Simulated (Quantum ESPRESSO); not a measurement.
# CaF2 (Fluorite): functionals and potentials for phonons

Wanted: the same phonon run on CaF2 (Fluorite) at several levels.

Program: Quantum ESPRESSO 7.5. Level of theory: DFT LDA, scalar-relativistic, plane waves, PseudoDojo norm-conserving pseudopotentials. Results are calculated unless marked as measured.

Experimental background.

“Microwave characterisation of CaF2 at cryogenic temperatures using a dielectric resonator technique” (2012, arxiv:1209.0110) reports for CaF2, fluorite, by TE011 dielectric resonator (Bridgman-grown crystal machined into a cylinder, 81 K): static dielectric constant (real relative permittivity at 29.25 GHz, 81 K) 6.505 ± 0.026 [Microwave value at 29.25 GHz; uncertainty dominated by sample dimensions].

## Step 1: Starting point

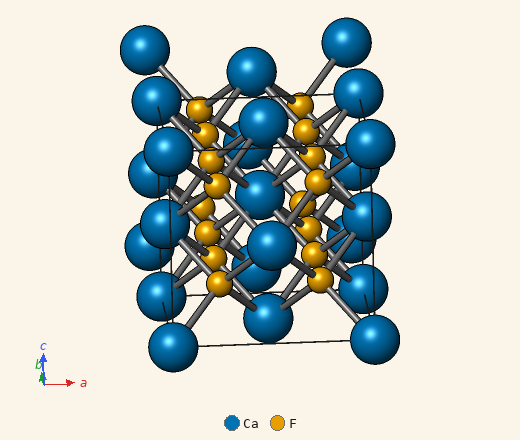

Start, viewed slightly off an axis; calcium blue, fluorine orange. 1×2×1 cells are drawn. This picture shows the conventional cell, with its axes. Some periodic images of atoms are drawn too.

## Step 2: A first look

Before anything dear is run, a loose run with smearing shows whether this is a metal and how far the cell is from rest.

The input, probe.in:

```
&CONTROL
  calculation = 'scf'
  prefix      = 'x'
  outdir      = './tmp'
  pseudo_dir  = './pseudo'
  tprnfor     = .true.
  tstress     = .true.
  verbosity   = 'high'
/
&SYSTEM
  ibrav       = 2
  celldm(1)   = 10.32168409
  nat         = 3
  ntyp        = 2
  ecutwfc     = 84.0
  occupations = 'smearing'
  smearing    = 'gaussian'
  degauss     = 0.01
/
&ELECTRONS
  conv_thr         = 1.0d-07
  mixing_beta      = 0.7
  electron_maxstep = 100
/
ATOMIC_SPECIES
 Ca     40.0780  Ca.upf
 F      18.9984  F.upf
ATOMIC_POSITIONS crystal
 Ca     0.000000000   0.000000000   0.000000000
 F      0.750000000   0.750000000   0.750000000
 F      0.250000000   0.250000000   0.250000000
K_POINTS automatic
 6 6 6 0 0 0
```

Launch:

```console
> OMP_NUM_THREADS=1 mpirun -n 4 pw.x -nk 4 -in probe.in > probe.out
```

The log of the run:

```text
[banners, grids, parts of the stress and lines that vanish by symmetry left out]
Program PWSCF v.7.5
     bravais-lattice index     =            2
     lattice parameter (alat)  =      10.3217  a.u.
[...]
kinetic-energy cutoff     =      84.0000  Ry
     charge density cutoff     =     336.0000  Ry
     scf convergence threshold =      1.0E-07
[...]
Exchange-correlation= SLA  PW   NOGX NOGC
                           (   1   4   0   0   0   0   0)
[...]
48 Sym. Ops., with inversion, found
[...]
(     0          1          0      )
                  (     0          0          1      )
[...]
(  0.0000000  1.0000000  0.0000000 )
                  (  0.0000000  0.0000000  1.0000000 )
[...]
(     1          0         -1      )
                  (     0          0         -1      )
[...]
(     0          1         -1      )
                  (     0          1          0      )
[...]
( -1.0000000  0.0000000  0.0000000 )
                  (  0.0000000  1.0000000  0.0000000 )
[...]
number of k points=    16  Gaussian smearing, width (Ry)=  0.0100
[...]
End of self-consistent calculation
[...]
the Fermi energy is     9.3546 ev
!    total energy              =    -176.20077869 Ry
[...]
convergence has been achieved in   8 iterations
[...]
atom    1 type  1   force =     0.00000000    0.00000000    0.00000000
     atom    2 type  2   force =     0.00000000    0.00000000    0.00000000
     atom    3 type  2   force =     0.00000000    0.00000000    0.00000000
[...]
Total force =     0.000000     Total SCF correction =     0.000000
[...]
total   stress  (Ry/bohr**3)                   (kbar)     P=      -67.45
[...]
XML data file, charge density, pseudopotentials, collected wavefunctions

   JOB DONE.
```

Run time: 3.4 s. Hardware: 4 MPI ranks of Intel Xeon 6975P-C (Granite Rapids), shared host.

Read from the output:

```
volume per atom   : 13.58 Å³
pressure          : -6.745 GPa
gap on the k-mesh : 6.947 eV
```

A gap of 6.9 eV opens on this mesh, so the crystal is taken as an insulator; the start stands at -6.7 GPa.

## Step 3: Relaxing the cell and atoms

The relaxation runs at a cutoff a fifth above that of the response, since stress converges more slowly with the basis than frequencies do. Forces and stress are brought to rest with tight thresholds.

The input, relax.in:

```
&CONTROL
  calculation   = 'vc-relax'
  prefix        = 'x'
  outdir        = './tmp'
  pseudo_dir    = './pseudo'
  tprnfor       = .true.
  tstress       = .true.
  forc_conv_thr = 2.0d-05
  etot_conv_thr = 1.0d-07
  nstep         = 40
/
&SYSTEM
  ibrav       = 2
  celldm(1)   = 10.32168409
  nat         = 3
  ntyp        = 2
  ecutwfc     = 101
  occupations = 'fixed'
  nbnd        = 14
/
&ELECTRONS
  conv_thr         = 1.0d-11
  mixing_beta      = 0.7
  electron_maxstep = 100
/
&IONS
/
&CELL
  press_conv_thr = 0.2
/
ATOMIC_SPECIES
 Ca     40.0780  Ca.upf
 F      18.9984  F.upf
ATOMIC_POSITIONS crystal
 Ca     0.000000000   0.000000000   0.000000000
 F      0.750000000   0.750000000   0.750000000
 F      0.250000000   0.250000000   0.250000000
K_POINTS automatic
 6 6 6 0 0 0
```

Launch:

```console
> OMP_NUM_THREADS=1 mpirun -n 4 pw.x -nk 4 -in relax.in > relax.out
```

The log of the run:

```text
[banners, grids, parts of the stress and lines that vanish by symmetry left out]
[banner, memory and clock lines left out]
Program PWSCF v.7.5

[...]
kinetic-energy cutoff     =     101.0000  Ry
     charge density cutoff     =     404.0000  Ry
     scf convergence threshold =      1.0E-11
[...]
energy convergence thresh.=      1.0E-07
     force convergence thresh. =      2.0E-05
     press convergence thresh. =      2.0E-01
     Exchange-correlation= SLA  PW   NOGX NOGC
                           (   1   4   0   0   0   0   0)
[...]
48 Sym. Ops., with inversion, found
[...]
number of k points=    16
[...]
End of self-consistent calculation
[...]
highest occupied, lowest unoccupied level (ev):     2.9672    9.9147
!    total energy              =    -176.20082588 Ry
[...]
convergence has been achieved in  12 iterations
[...]
atom    1 type  1   force =     0.00000000    0.00000000    0.00000000
     atom    2 type  2   force =     0.00000000    0.00000000    0.00000000
     atom    3 type  2   force =     0.00000000    0.00000000    0.00000000
     Total force =     0.000000     Total SCF correction =     0.000000
[...]
total   stress  (Ry/bohr**3)                   (kbar)     P=      -67.05
[...]
number of bfgs steps    =   0
[...]
CELL_PARAMETERS (alat= 10.32168409)
[...]
ATOMIC_POSITIONS (crystal)
Ca               0.0000000000        0.0000000000       -0.0000000000
F                0.7500000000        0.7500000000        0.7500000000
F                0.2500000000        0.2500000000        0.2500000000
[...]
New effective cutoffs (rho, wfc):  412.52  103.34
[...]
End of self-consistent calculation
[...]
highest occupied, lowest unoccupied level (ev):     3.3077   10.4606
!    total energy              =    -176.20426168 Ry
[...]
convergence has been achieved in   7 iterations
[...]
atom    1 type  1   force =     0.00000000    0.00000000    0.00000000
     atom    2 type  2   force =    -0.00000000    0.00000000   -0.00000000
     atom    3 type  2   force =    -0.00000000   -0.00000000    0.00000000
     Total force =     0.000000     Total SCF correction =     0.000000
[...]
total   stress  (Ry/bohr**3)                   (kbar)     P=      -40.87
[...]
number of bfgs steps    =   1
[...]
CELL_PARAMETERS (alat= 10.32168409)
[...]
ATOMIC_POSITIONS (crystal)
Ca               0.0000000000        0.0000000000       -0.0000000000
[...]
New effective cutoffs (rho, wfc):  426.89  106.94
[...]
End of self-consistent calculation
[...]
highest occupied, lowest unoccupied level (ev):     3.8426   11.3135
!    total energy              =    -176.20588854 Ry
[...]
convergence has been achieved in   9 iterations
[...]
atom    1 type  1   force =    -0.00000000    0.00000000   -0.00000000
     atom    2 type  2   force =     0.00000000    0.00000000   -0.00000000
     atom    3 type  2   force =     0.00000000    0.00000000    0.00000000
     Total force =     0.000000     Total SCF correction =     0.000000
[...]
total   stress  (Ry/bohr**3)                   (kbar)     P=        7.22
[...]
number of bfgs steps    =   2
[...]
CELL_PARAMETERS (alat= 10.32168409)
[...]
ATOMIC_POSITIONS (crystal)
[...]
New effective cutoffs (rho, wfc):  424.75  106.40
[...]
End of self-consistent calculation
[...]
highest occupied, lowest unoccupied level (ev):     3.7621   11.1854
!    total energy              =    -176.20593129 Ry
[...]
convergence has been achieved in   8 iterations
[...]
atom    1 type  1   force =     0.00000000    0.00000000    0.00000000
     atom    2 type  2   force =    -0.00000000   -0.00000000    0.00000000
     atom    3 type  2   force =     0.00000000    0.00000000   -0.00000000
     Total force =     0.000000     Total SCF correction =     0.000000
[...]
total   stress  (Ry/bohr**3)                   (kbar)     P=       -0.58
[...]
number of bfgs steps    =   3
[...]
CELL_PARAMETERS (alat= 10.32168409)
[...]
ATOMIC_POSITIONS (crystal)
[...]
New effective cutoffs (rho, wfc):  424.91  106.44
[...]
End of self-consistent calculation
[...]
highest occupied, lowest unoccupied level (ev):     3.7680   11.1949
!    total energy              =    -176.20593158 Ry
[...]
convergence has been achieved in   5 iterations
[...]
atom    1 type  1   force =     0.00000000    0.00000000   -0.00000000
     atom    2 type  2   force =    -0.00000000   -0.00000000    0.00000000
     atom    3 type  2   force =     0.00000000    0.00000000   -0.00000000
     Total force =     0.000000     Total SCF correction =     0.000000
[...]
total   stress  (Ry/bohr**3)                   (kbar)     P=       -0.01
[...]
number of bfgs steps    =   4
[...]
small trust_radius: resetting bfgs history
[...]
CELL_PARAMETERS (alat= 10.32168409)
[...]
ATOMIC_POSITIONS (crystal)
[...]
New effective cutoffs (rho, wfc):  424.91  106.44
[...]
End of self-consistent calculation
[...]
highest occupied, lowest unoccupied level (ev):     3.7681   11.1950
!    total energy              =    -176.20593158 Ry
[...]
convergence has been achieved in   2 iterations
[...]
atom    1 type  1   force =    -0.00000000   -0.00000000    0.00000000
     atom    2 type  2   force =     0.00000000   -0.00000000   -0.00000000
     atom    3 type  2   force =    -0.00000000    0.00000000    0.00000000
     Total force =     0.000000     Total SCF correction =     0.000000
[...]
total   stress  (Ry/bohr**3)                   (kbar)     P=       -0.00
[...]
bfgs converged in   6 scf cycles and   5 bfgs steps
[...]
End of BFGS Geometry Optimization
     Final enthalpy           =    -176.2059315784 Ry
     File ./tmp/x.bfgs deleted, as requested
[...]
CELL_PARAMETERS (alat= 10.32168409)
[...]
ATOMIC_POSITIONS (crystal)
[...]
F                0.7500000000        0.7500000000        0.7500000000
F                0.2500000000        0.2500000000        0.2500000000
[...]
Final scf calculation at the relaxed structure.
[...]
kinetic-energy cutoff     =     101.0000  Ry
     charge density cutoff     =     404.0000  Ry
     scf convergence threshold =      1.0E-13
[...]
press convergence thresh. =      2.0E-01
     Exchange-correlation= SLA  PW   NOGX NOGC
                           (   1   4   0   0   0   0   0)
[...]
48 Sym. Ops., with inversion, found
[...]
number of k points=    16
[...]
c_bands:  1 eigenvalues not converged
     c_bands:  1 eigenvalues not converged
     c_bands:  1 eigenvalues not converged
     c_bands:  1 eigenvalues not converged
[...]
End of self-consistent calculation
[...]
highest occupied, lowest unoccupied level (ev):     3.7681   11.1950
!    total energy              =    -176.20592231 Ry
[...]
convergence has been achieved in  11 iterations
[...]
atom    1 type  1   force =    -0.00000000   -0.00000000   -0.00000000
     atom    2 type  2   force =     0.00000000   -0.00000000    0.00000000
     atom    3 type  2   force =    -0.00000000    0.00000000   -0.00000000
     Total force =     0.000000     Total SCF correction =     0.000000
[...]
total   stress  (Ry/bohr**3)                   (kbar)     P=       -0.08
[...]
XML data file, charge density, pseudopotentials, collected wavefunctions
```

Run time: 19 s. Hardware: 4 MPI ranks; 74 s of CPU time.

The steps of the relaxation:

| step | energy less that of the first step (eV) | largest force (eV/Å) | pressure (GPa) | volume (Å³) |
| --- | --- | --- | --- | --- |
| 1 | 0.0000 | 0.0000 | -6.71 | 40.74 |
| 2 | -0.0467 | 0.0000 | -4.09 | 39.36 |
| 3 | -0.0689 | 0.0000 | 0.72 | 37.39 |
| 4 | -0.0695 | 0.0000 | -0.06 | 37.67 |
| 5 | -0.0695 | 0.0000 | 0.00 | 37.65 |
| 6 | -0.0695 | 0.0000 | 0.00 | 37.65 |
| 7 | -0.0693 | 0.0000 | -0.01 | 37.65 |

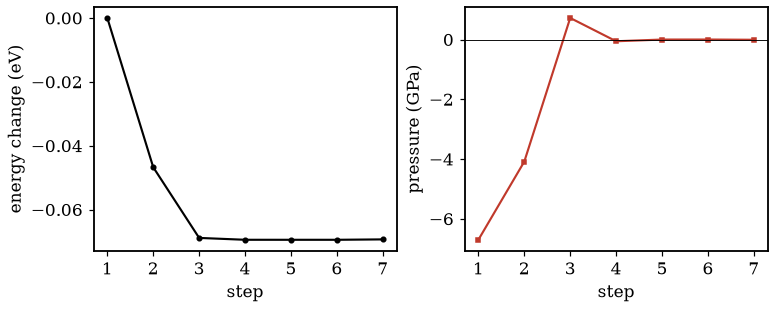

Energy and pressure along the relaxation.

| conventional cell, symmetrised | before | after | change |
| --- | --- | --- | --- |
| a (Å) | 5.462 | 5.320 | -2.6 % |
| b (Å) | 5.462 | 5.320 | -2.6 % |
| c (Å) | 5.462 | 5.320 | -2.6 % |
| volume (Å³/atom) | 13.58 | 12.55 | -7.6 % |

Final coordinates:

```cif
data_structure
_symmetry_space_group_name_H-M 'P 1'
_symmetry_Int_Tables_number 1
_cell_length_a 3.7621
_cell_length_b 3.7621
_cell_length_c 3.7621
_cell_angle_alpha 60.000
_cell_angle_beta 60.000
_cell_angle_gamma 60.000
_cell_volume 37.65
loop_
_atom_site_label
_atom_site_type_symbol
_atom_site_fract_x
_atom_site_fract_y
_atom_site_fract_z
_atom_site_occupancy
Ca1 Ca 0.00000 0.00000 0.00000 1
F2 F 0.75000 0.75000 0.75000 1
F3 F 0.25000 0.25000 0.25000 1
```

The last row of the table of steps is pw.x's closing run on a basis chosen anew for the final cell, so its energy can jump.

Numbers from this step:

* volume per atom: 12.55 Å³
* pressure: -0.008 GPa
* gap on the k-mesh: 7.427 eV

The volume changes by -7.6 % from the cell with which this run began.

## Step 4: Self-consistent run for the response

Perturbation theory inherits every error of the wavefunctions, so the threshold is set near the limit of the arithmetic. With a gap, occupations are fixed, which also allows the response to an electric field.

The input, scf.in:

```
&CONTROL
  calculation = 'scf'
  prefix      = 'x'
  outdir      = './tmp'
  pseudo_dir  = './pseudo'
  tprnfor     = .true.
  tstress     = .true.
/
&SYSTEM
  ibrav       = 2
  celldm(1)   = 10.05414028
  nat         = 3
  ntyp        = 2
  ecutwfc     = 84.0
  occupations = 'fixed'
  nbnd        = 14
/
&ELECTRONS
  conv_thr         = 1.0d-12
  mixing_beta      = 0.7
  electron_maxstep = 100
/
ATOMIC_SPECIES
 Ca     40.0780  Ca.upf
 F      18.9984  F.upf
ATOMIC_POSITIONS crystal
 Ca     0.000000000   0.000000000   0.000000000
 F      0.750000000   0.750000000   0.750000000
 F      0.250000000   0.250000000   0.250000000
K_POINTS automatic
 8 8 8 0 0 0
```

Launch:

```console
> OMP_NUM_THREADS=1 mpirun -n 4 pw.x -nk 4 -in scf.in > scf.out
```

The log of the run:

```text
[banners, grids, parts of the stress and lines that vanish by symmetry left out]
[banner, memory and clock lines left out]
Program PWSCF v.7.5

[...]
kinetic-energy cutoff     =      84.0000  Ry
     charge density cutoff     =     336.0000  Ry
     scf convergence threshold =      1.0E-12
[...]
Exchange-correlation= SLA  PW   NOGX NOGC
                           (   1   4   0   0   0   0   0)
[...]
48 Sym. Ops., with inversion, found
[...]
number of k points=    29
[...]
End of self-consistent calculation
[...]
highest occupied, lowest unoccupied level (ev):     3.7680   11.1950
!    total energy              =    -176.20587435 Ry
[...]
convergence has been achieved in  14 iterations
[...]
atom    1 type  1   force =     0.00000000    0.00000000    0.00000000
     atom    2 type  2   force =     0.00000000    0.00000000    0.00000000
     atom    3 type  2   force =     0.00000000    0.00000000    0.00000000
     Total force =     0.000000     Total SCF correction =     0.000000
[...]
total   stress  (Ry/bohr**3)                   (kbar)     P=       -0.11
[...]
XML data file, charge density, pseudopotentials, collected wavefunctions
```

It took 7.2 s on 4 MPI ranks; 28 s of CPU time.

Read from the output:

```yaml
pressure: -0.01100 GPa
```

The cell stands at -0.011 GPa, close enough for phonons.

[end of part 1 of 6]

[Host names and launcher messages were left out of these logs when they were recorded.]

[Logs are printed without paths, hosts, clocks, repeated set-up lines and the standing remarks that a program may print on its own settings, such as how far it seeks lower states.]

[Hosts, paths, dates, database ids (printed as entryN), source tags and the programs' standing remarks are cut or masked in the printed files.]
